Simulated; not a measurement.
# Travelling and decaying states in CdCl₂

CdCl₂ in the triclinic space group P1, with a = 4.112 Å, b = 4.115 Å, c = 5.167 Å, α = 89.8°, β = 89.6° and γ = 89.9°. The states were computed for this cell by PBE. Shown are waves along the normal of the (100) plane, without any component across it: on the right those that travel, on the left how fast the others decay. Energies count from the highest filled level.

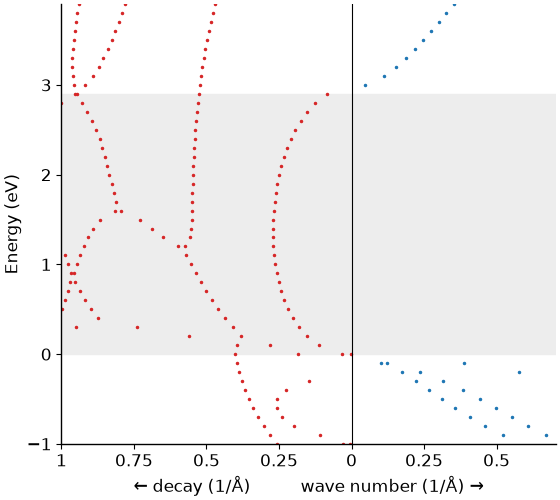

In the shaded range no wave travels along this direction; there every state dies off. The slowest one falls off by a factor e over 3.7 Å where it decays the fastest, 1.4 eV above the lower edge of that range. The chance to tunnel goes with the square of the amplitude: a layer 1.0 nm thick passes of the order of exp(−2 × 0.27 × 10) = 0.004 of the waves at that energy. PBE makes the gap too small as a rule, and with it the decay. This is not the usual form of CdCl₂, which has the space group R3̄m.

Run time: 25 s on 2 threads of Intel Xeon 6975P-C (Granite Rapids), shared host (SCF and transmission, PBE, CdCl2, 3 atoms, k-mesh 6×5×6, cutoff 420 eV).
